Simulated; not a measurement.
Single-point calculation, with input and output: AlNi

AlNi (slab, 16 atoms in the cell), computed with DFT PBE, scalar-relativistic, plane waves, PAW, no spin polarisation.

The structure derives from an entry of the Crystallography Open Database. It belongs to a series of runs on one base structure; here: the slab alone at its places under the adsorbate. Figures and captions count atoms from 1; the log counts them from 0 in places.

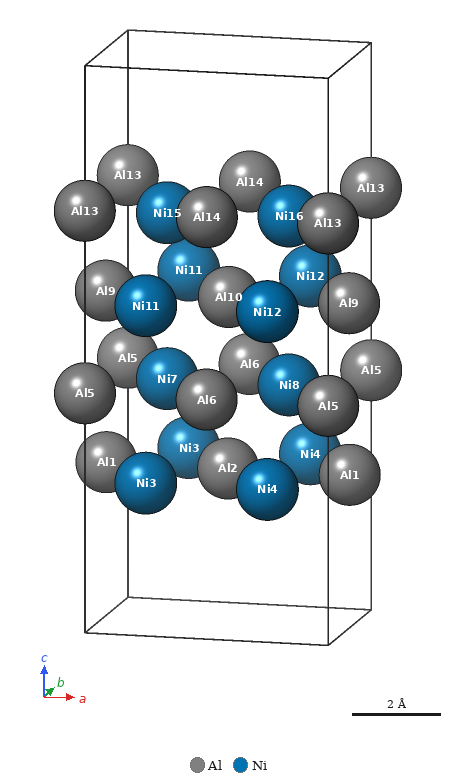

Figure 1. The structure as given in the input (spheres-only view of the cell of the calculation, with the vacuum cut short, seen slightly off an axis; atoms are numbered from 1 in the order of the input).

**The input**
```yaml
crystal:
  lattice:
    - [5.762, 0.0, 0.0]
    - [0.0, 4.07434927, 0.0]
    - [0.0, 0.0, 28.4115238539]
  atoms:
    - { symbol: Al, position: [0.0, 0.5, 0.3519698574] }
    - { symbol: Al, position: [0.5, 0.5, 0.3519698574] }
    - { symbol: Ni, position: [0.25, 0.0, 0.3519698574] }
    - { symbol: Ni, position: [0.75, 0.0, 0.3519698574] }
    - { symbol: Al, position: [0.0, 0.0, 0.4236722662] }
    - { symbol: Al, position: [0.5, 0.0, 0.4236722662] }
    - { symbol: Ni, position: [0.25, 0.5, 0.4236722662] }
    - { symbol: Ni, position: [0.75, 0.5, 0.4236722662] }
    - { symbol: Al, position: [-0.0027261505, 0.5, 0.4937845377] }
    - { symbol: Al, position: [0.5027261505, 0.5, 0.4937845377] }
    - { symbol: Ni, position: [0.25, 0.0, 0.498650732] }
    - { symbol: Ni, position: [0.75, 0.0, 0.4990049205] }
    - { symbol: Al, position: [-0.0009419809, 0.0, 0.5745522969] }
    - { symbol: Al, position: [0.5009419809, 0.0, 0.5745522969] }
    - { symbol: Ni, position: [0.25, 0.5, 0.5608695673] }
    - { symbol: Ni, position: [0.75, 0.5, 0.5633038793] }
basis:
  ecutwfc: 420.0
  fft_grid_basis: typed
kpoints:
  mp_grid: { grid: [5, 6, 1] }
hamiltonian:
  xc: pbe
  pseudopotentials: { kind: paw }
scf:
  occupations: { method: gaussian, width: 0.1 }
output:
  forces: true
  eigenvalues: true
  write_density: true
  volumetric_format: npy
efield:
  axis: 3
  dipole_correction: true
  ramp_width: 0.04
```

Machine: 4 threads of Arm Neoverse V1, 24 GiB of memory available, shared host.

Command:
```bash
dft run input.yaml --threads 4 --pin off --max-ram 8847MiB --backend cpu --events-out ev --progress --plain --runs-dir out
```

**What the program printed**
```
Engine: dft, aarch64-unknown-linux-gnu
Pseudopotentials: kind: paw
Pseudopotential: Al, paw, valence charge 3, recommended cutoff 420 eV (normal), Al.paw
Pseudopotential: Ni, paw, valence charge 18, recommended cutoff 420 eV (normal), Ni.paw
Functional definition: PBE
  parameter kappa = 0.804
  parameter beta = 0.06672455060314922
  exchange = pbe_x(kappa = kappa, mu = beta*pi^2/3)
  correlation = pbe_c(beta = beta)
Crystal: 16 atoms, lattice volume = 667.000 Å³
Basis set: ecut = 420 eV, 13037 PW (Γ), exchange–correlation on 80×60×384 points (8 copies of the dense FFT grid, shifted against one another)
Bands: 101, of which v1, the nominal top of the filled ones, is band 84 counted from 1 (83 counted from 0)
Symmetry: 4 space group operations
Space group: Pmm2 (ITA 25), of the structure as read, at distance tolerance 8.7e-5 Å
k-points: 12 of 30
Non-local potential: Al, projectors of the file, l = 0: 2, l = 1: 2, l = 2: 1
Non-local potential: Ni, projectors of the file, l = 0: 3, l = 1: 2, l = 2: 3, l = 3: 1
PAW form: soft (Blöchl's): semilocal exchange-correlation on the pseudo side does not see the compensation charge
PAW one-centre angular grid: Al, 110 points (default); XC on 64 Gauss nodes
PAW one-centre angular grid: Ni, 590 points (default); XC on 64 Gauss nodes
Initial density: superposition of atomic densities (neutral atoms: chi_scale 0, normalization atom), corrected by the library's trained network
Initial wavefunctions: pseudopotential atomic-orbital guess
Functional: x = pbe(κ = 0.804, μ = 0.2195149727645171), c = pbe(β = 0.06672455060314922)
SCF iter   1: F=—  HF=-51023.435033 eV  |F-HF|=—  |Δ(HF+E_count)|=         —  Δρ=4.23e-3  dr2=4.61e-1  ethr=1.77e-3  p=0.033 e·Å  D=8.89e-3 V/Å  ΔV_dip=-0.25 eV  dr2_dipole=9.69e-2  V_vac-E_F(+/−)=4.55/4.81 eV  ⟨swp⟩=10.2  Hψ=5929  notcnv=0  defer=13
efield: sawtooth ramp at fractional position 0.9433 (placed from the atoms, in the widest stretch of the axis that holds none; the zero of the levels goes with the place), width 0.0400; the density the first Hamiltonian is built on has a dipole p = 0.033 e·Å; the dipole correction subtracts the counter field D = 8.89e-3 V/Å, which shifts the + side's vacuum level by -0.25 eV against the − side's; the planar-averaged density in the ramp window peaks in size at 1.2e-5 e/Å³
preconditioner: auto → LDOS  [metal: Δε(μ)=0.018 eV  Ē_g=5.647 eV  σ=0.100 eV  W_gap=0.10  n_scr=114 (ndim 8)  ℏωp=14.7 eV  f_vac=0.643  D(μ)=9.54/eV (n_scr^D=46)  β→1.0]
SCF iter   2: F=—  HF=-51023.434683 eV  |F-HF|=—  |Δ(HF+E_count)|=   3.49e-4  Δρ=1.40e-3  dr2=1.19e-2  ethr=2.75e-4  p=0.038 e·Å  D=1.03e-2 V/Å  ΔV_dip=-0.29 eV  dr2_dipole=4.46e-5  V_vac-E_F(+/−)=4.56/4.85 eV  ⟨swp⟩=2.0  Hψ=1685  notcnv=0  defer=84
SCF iter   3: F=—  HF=-51023.442898 eV  |F-HF|=—  |Δ(HF+E_count)|=   8.21e-3  Δρ=1.07e-3  dr2=7.27e-3  ethr=7.09e-6  p=0.036 e·Å  D=9.89e-3 V/Å  ΔV_dip=-0.28 eV  dr2_dipole=5.12e-4  V_vac-E_F(+/−)=4.54/4.82 eV  ⟨swp⟩=3.4  Hψ=2583  notcnv=0  defer=84
SCF iter   4: F=—  HF=-51023.442813 eV  |F-HF|=—  |Δ(HF+E_count)|=   8.52e-5  Δρ=3.73e-4  dr2=1.40e-3  ethr=4.33e-6  p=0.037 e·Å  D=9.97e-3 V/Å  ΔV_dip=-0.28 eV  dr2_dipole=1.75e-4  V_vac-E_F(+/−)=4.55/4.83 eV  ⟨swp⟩=2.0  Hψ=1526  notcnv=0  defer=84
SCF iter   5: F=—  HF=-51023.442788 eV  |F-HF|=—  |Δ(HF+E_count)|=   2.41e-5  Δρ=8.86e-5  dr2=8.58e-5  ethr=8.32e-7  p=0.037 e·Å  D=9.96e-3 V/Å  ΔV_dip=-0.28 eV  dr2_dipole=1.31e-5  V_vac-E_F(+/−)=4.55/4.84 eV  ⟨swp⟩=1.8  Hψ=1397  notcnv=0  defer=84
SCF iter   6: F=—  HF=-51023.443288 eV  |F-HF|=—  |Δ(HF+E_count)|=   5.00e-4  Δρ=7.25e-5  dr2=2.84e-5  ethr=5.11e-8  p=0.037 e·Å  D=9.94e-3 V/Å  ΔV_dip=-0.28 eV  dr2_dipole=6.54e-8  V_vac-E_F(+/−)=4.55/4.84 eV  ⟨swp⟩=2.0  Hψ=1671  notcnv=0  defer=84
SCF iter   7: F=—  HF=-51023.443298 eV  |F-HF|=—  |Δ(HF+E_count)|=   9.81e-6  Δρ=2.66e-5  dr2=3.88e-6  ethr=1.69e-8  p=0.037 e·Å  D=9.92e-3 V/Å  ΔV_dip=-0.28 eV  dr2_dipole=5.32e-11  V_vac-E_F(+/−)=4.56/4.84 eV  ⟨swp⟩=2.0  Hψ=1551  notcnv=0  defer=84
SCF iter   8: F=—  HF=-51023.443301 eV  |F-HF|=—  |Δ(HF+E_count)|=   3.13e-6  Δρ=1.32e-5  dr2=8.61e-7  ethr=2.31e-9  p=0.037 e·Å  D=9.92e-3 V/Å  ΔV_dip=-0.28 eV  dr2_dipole=3.81e-9  V_vac-E_F(+/−)=4.56/4.84 eV  ⟨swp⟩=2.8  Hψ=1784  notcnv=0  defer=84
SCF iter   9: F=—  HF=-51023.443303 eV  |F-HF|=—  |Δ(HF+E_count)|=   2.21e-6  Δρ=4.47e-6  dr2=1.07e-7  ethr=5.12e-10  p=0.037 e·Å  D=9.91e-3 V/Å  ΔV_dip=-0.28 eV  dr2_dipole=4.61e-10  V_vac-E_F(+/−)=4.56/4.84 eV  ⟨swp⟩=2.1  Hψ=1496  notcnv=0  defer=84
SCF iter  10: F=-51023.443304 eV  HF=-51023.443304 eV  |F-HF|=2.13e-7  |Δ(HF+E_count)|=   5.00e-7  Δρ=9.81e-7  dr2=6.64e-9  ethr=5.95e-11  p=0.037 e·Å  D=9.91e-3 V/Å  ΔV_dip=-0.28 eV  dr2_dipole=3.39e-10  V_vac-E_F(+/−)=4.56/4.84 eV  ⟨swp⟩=27.6  Hψ=6570  notcnv=0
SCF 1 converged in 10 iterations: F = -51023.443304 eV  dr2 = 6.64e-9
  greatest PAW one-centre occupation: 1.001 electrons in one spin orbital (limit 2), on the Ni atom at site 2 (counted from 0), in its partial waves of l = 1
```

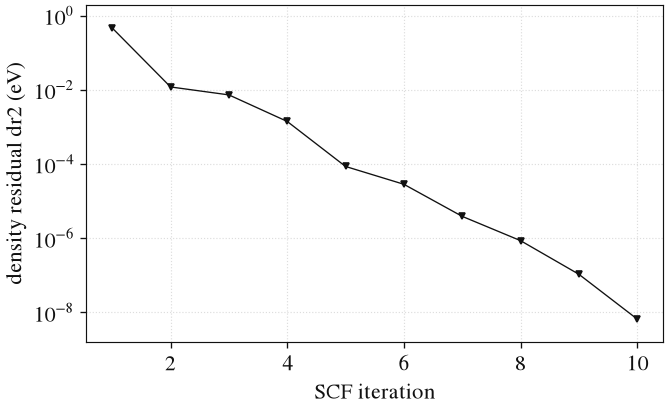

Figure 2. Convergence of the self-consistent field: density residual dr2 against the SCF iteration. The residual falls at every step.

```
SCF converged after 10 iterations
Free energy (F): -51023.443304 eV
Harris-Foulkes:  -51023.443304 eV  (|F-HF|=2.13e-7)
Internal energy: -51023.395206 eV  (E = F + TS)
E sigma→0 (E₀):  -51023.419255 eV
Entropy (-TS):   -0.048098 eV (-3.006 meV/atom)
Fermi energy:    0.689888 eV
Dipole field:    D = 0.009896 V/Å  (p = 0.036478 e·Å, saw-weighted, corrected)
Work function:   Φ+ = 4.5559 eV   Φ− = 4.8371 eV
Levels:          The Fermi level and band energies are counted from a zero that moves with the ramp; work functions are not
--- Per-component energies (eV) ---
  E_band       = -4874.077131
  E_kinetic    = 2466.766670
  E_local      = -304012.610700  (includes V_loc(G=0)·N_el)
  E_nonlocal   = 5186.686886
  E_hartree    = 148439.000090
  E_xc         = -997.573487
  E_vxc        = -1107.830868  (∫ρ·V_xc dr)
  E_paw        = -16805.126351  (= ΣΔE_a)
  E_vpaw       = -4285.266805  (= ΣTr[D̂ρ^β])
  E_aug_tail   = 0.004031  (compensation charges beyond the density's cutoff)
  E_efield     = 0.000180  (sawtooth field / dipole correction)
  E_vefield    = 0.182542  (∫n·V_field dr)
  E_ewald      = 114699.457475
  E_smearing   = -0.048098  (= −TS)
  E_closure    = 0.000000  (closes the sum)
  Σ components = -51023.443304   (vs F -51023.443304, Δ=0.00e0)
--- Forces (eV/Å), atoms counted from 1 ---
  atom   1  Al    -0.00170057     0.00000000    -0.53797170
  atom   2  Al     0.00170057     0.00000000    -0.53797170
  atom   3  Ni     0.00000000     0.00000000     0.54321902
  atom   4  Ni     0.00000000     0.00000000     0.53133703
  atom   5  Al     0.00111384     0.00000000    -0.14101638
  atom   6  Al    -0.00111384     0.00000000    -0.14101638
  atom   7  Ni     0.00000000     0.00000000     0.29658324
  atom   8  Ni     0.00000000     0.00000000     0.23059464
  atom   9  Al     0.07311131     0.00000000     0.31929524
  atom  10  Al    -0.07311131     0.00000000     0.31929524
  atom  11  Ni    -0.00000000     0.00000000    -0.47495433
  atom  12  Ni    -0.00000000     0.00000000    -0.48477164
  atom  13  Al     0.06375076     0.00000000    -0.33525092
  atom  14  Al    -0.06375076     0.00000000    -0.33525092
  atom  15  Ni     0.00000000     0.00000000     0.57321407
  atom  16  Ni     0.00000000     0.00000000     0.17469481
  max |Σ_I F_I| component: 2.93e-5 eV/Å
--- Band table (eV; the first three rows and the last of 12) ---
  k-point 0: bands = ["-102.6410", "-102.6314", "-102.5207", "-102.5154", "-102.3329", "-102.3189", "-102.1905", "-102.1870", "-63.0697", "-63.0687", "-63.0537", "-63.0459", "-63.0355", "-63.0283", "-62.9510", "-62.9376", "-62.9301", "-62.9273", "-62.9249", "-62.9075", "-62.8234", "-62.8214", "-62.7293", "-62.7148", "-62.7129", "-62.6999", "-62.6755", "-62.6525", "-62.5968", "-62.5746", "-62.5013", "-62.4956", "-9.8711", "-8.4209", "-6.5519", "-5.7915", "-5.5612", "-4.8188", "-4.7503", "-4.2708", "-3.8223", "-3.1438", "-3.0938", "-3.0503", "-2.8851", "-2.5962", "-2.5312", "-2.4664", "-2.2804", "-2.2318", "-2.0778", "-1.9417", "-1.8558", "-1.8055", "-1.7758", "-1.4581", "-1.4564", "-1.4105", "-1.3884", "-1.2746", "-1.2665", "-1.2349", "-1.1374", "-1.1335", "-1.0394", "-1.0369", "-0.9645", "-0.7814", "-0.7547", "-0.6742", "-0.6465", "-0.6398", "-0.6101", "-0.5930", "-0.5391", "-0.4549", "-0.4216", "-0.3198", "-0.3115", "-0.2380", "0.0461", "0.1575", "0.4288", "0.6705", "0.8974", "1.6027", "2.1968", "2.7569", "2.8250", "3.4909", "3.5912", "3.6805", "3.8384", "4.4200", "4.4789", "4.6496", "4.7557", "4.8801", "5.1646", "5.3617", "5.3903"]
  k-point 1: bands = ["-102.6410", "-102.6314", "-102.5207", "-102.5154", "-102.3329", "-102.3189", "-102.1905", "-102.1870", "-63.0697", "-63.0688", "-63.0537", "-63.0459", "-63.0355", "-63.0284", "-62.9509", "-62.9375", "-62.9300", "-62.9275", "-62.9252", "-62.9075", "-62.8234", "-62.8214", "-62.7293", "-62.7149", "-62.7129", "-62.6999", "-62.6754", "-62.6524", "-62.5967", "-62.5746", "-62.5013", "-62.4956", "-9.6180", "-8.1724", "-6.3235", "-5.6455", "-5.3125", "-4.8987", "-4.6652", "-4.0294", "-3.7987", "-3.7370", "-3.3185", "-3.3161", "-3.0310", "-2.8605", "-2.5880", "-2.5818", "-2.3046", "-2.0565", "-1.9422", "-1.8521", "-1.8246", "-1.7184", "-1.5999", "-1.5971", "-1.5026", "-1.3481", "-1.3364", "-1.3091", "-1.2983", "-1.2564", "-1.2451", "-1.0948", "-1.0883", "-1.0572", "-0.9814", "-0.9144", "-0.7712", "-0.7575", "-0.6906", "-0.6849", "-0.6357", "-0.5510", "-0.5352", "-0.4729", "-0.4096", "-0.3584", "-0.2311", "-0.1196", "-0.0340", "0.1532", "0.3304", "0.3809", "0.5683", "1.3403", "1.4585", "1.6575", "2.9575", "3.3676", "3.4057", "3.6542", "3.8271", "3.9991", "4.1494", "4.3281", "4.9681", "5.0501", "5.2261", "5.4158", "5.4445"]
  k-point 2: bands = ["-102.6410", "-102.6314", "-102.5207", "-102.5154", "-102.3329", "-102.3189", "-102.1905", "-102.1870", "-63.0697", "-63.0688", "-63.0537", "-63.0459", "-63.0356", "-63.0285", "-62.9508", "-62.9371", "-62.9300", "-62.9280", "-62.9257", "-62.9075", "-62.8234", "-62.8213", "-62.7293", "-62.7150", "-62.7130", "-62.6999", "-62.6753", "-62.6523", "-62.5967", "-62.5746", "-62.5012", "-62.4956", "-8.8713", "-7.4428", "-6.1393", "-5.6947", "-5.2374", "-4.7113", "-4.5978", "-4.4837", "-3.8405", "-3.7802", "-3.7708", "-3.3505", "-3.2152", "-2.9169", "-2.5355", "-2.3723", "-2.3403", "-1.9629", "-1.9051", "-1.9036", "-1.8772", "-1.7167", "-1.6906", "-1.6622", "-1.4668", "-1.4514", "-1.3853", "-1.3636", "-1.3342", "-1.3150", "-1.3022", "-1.1390", "-1.0820", "-1.0252", "-1.0168", "-0.9973", "-0.9542", "-0.9094", "-0.8626", "-0.7333", "-0.6965", "-0.6033", "-0.5056", "-0.4665", "-0.3857", "-0.3117", "-0.2281", "-0.1884", "-0.1123", "-0.0738", "0.1901", "0.2502", "0.5102", "0.5247", "0.5389", "0.9077", "1.8391", "2.5506", "2.8044", "3.1750", "3.4138", "3.5428", "3.7363", "4.2443", "4.6313", "4.9172", "5.1535", "5.6597", "5.9042"]
  k-point 11: bands = ["-102.6409", "-102.6314", "-102.5206", "-102.5155", "-102.3329", "-102.3189", "-102.1904", "-102.1871", "-63.0688", "-63.0629", "-63.0538", "-63.0527", "-63.0356", "-63.0287", "-62.9507", "-62.9370", "-62.9278", "-62.9265", "-62.9227", "-62.9148", "-62.8228", "-62.8219", "-62.7250", "-62.7145", "-62.7136", "-62.7042", "-62.6751", "-62.6523", "-62.5894", "-62.5819", "-62.5011", "-62.4957", "-7.0927", "-6.9555", "-6.3172", "-6.2107", "-5.7518", "-5.6800", "-5.1175", "-5.0264", "-4.0552", "-3.9601", "-3.4677", "-3.3687", "-2.4540", "-2.4223", "-2.3953", "-2.2510", "-2.0611", "-1.9619", "-1.8702", "-1.8639", "-1.7100", "-1.6931", "-1.6736", "-1.6592", "-1.6392", "-1.5415", "-1.5093", "-1.4794", "-1.4673", "-1.3746", "-1.3400", "-1.3400", "-1.2704", "-1.2316", "-1.1915", "-1.1358", "-1.0696", "-1.0409", "-1.0190", "-1.0145", "-0.9039", "-0.8725", "-0.8439", "-0.8421", "-0.8347", "-0.8120", "-0.7586", "-0.6931", "0.0381", "0.0742", "0.1331", "0.1716", "1.0992", "1.2501", "1.3408", "1.4602", "2.7713", "2.9392", "3.1362", "3.3132", "3.8404", "3.8539", "4.3363", "4.3943", "4.9792", "4.9911", "5.6113", "5.7192", "5.9692"]
```

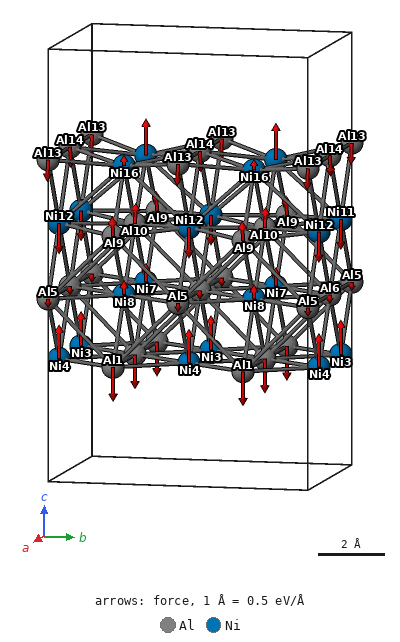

Figure 3. Forces on the atoms as red arrows (ball-and-stick view of the 1 × 2 repeat of the cell, with the vacuum cut short, seen slightly off an axis; atoms are numbered from 1 in the order of the input). The largest act on Ni15 (0.57 eV/Å); Ni3 (0.54 eV/Å); Al1, Al2 (0.54 eV/Å); Ni4 (0.53 eV/Å), among others. The geometry is not a stationary point of this energy.

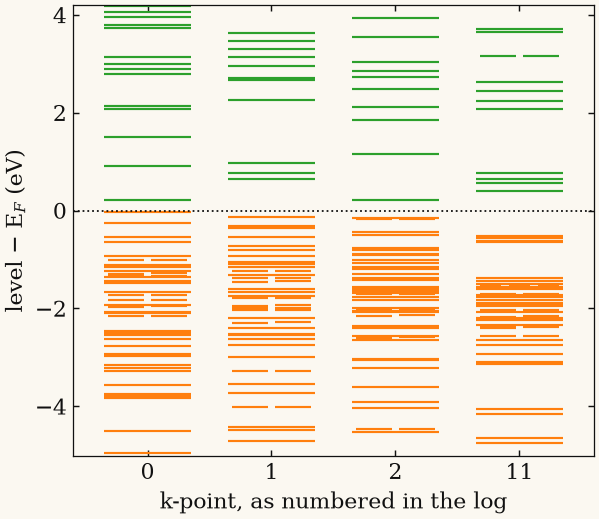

Figure 4. Kohn–Sham levels near the Fermi level (dotted) at the few k-points that the log prints; levels within 0.02 eV of each other stand side by side. The system is metallic on the full mesh.

**Key numbers**

```json
{"quantity": "outcome", "value": "converged"}
{"quantity": "electrons treated", "value": "168"}
{"quantity": "free energy", "value": "−51023.4433 eV"}
{"quantity": "work function, top face", "value": "4.56 eV"}
{"quantity": "work function, bottom face", "value": "4.84 eV"}
{"quantity": "Fermi energy", "value": "0.690 eV"}
{"quantity": "gap on the k-point mesh", "value": "none (metallic)"}
{"quantity": "work function (upper face)", "value": "4.56 eV"}
{"quantity": "largest force (length of the vector)", "value": "0.573 eV/Å"}
{"quantity": "wall time", "value": "26 s (CPU time 98 s)"}
{"quantity": "peak memory", "value": "1.7 GiB"}
```

**Notes**

The run has no spin polarisation, so a magnetic state may lie lower.
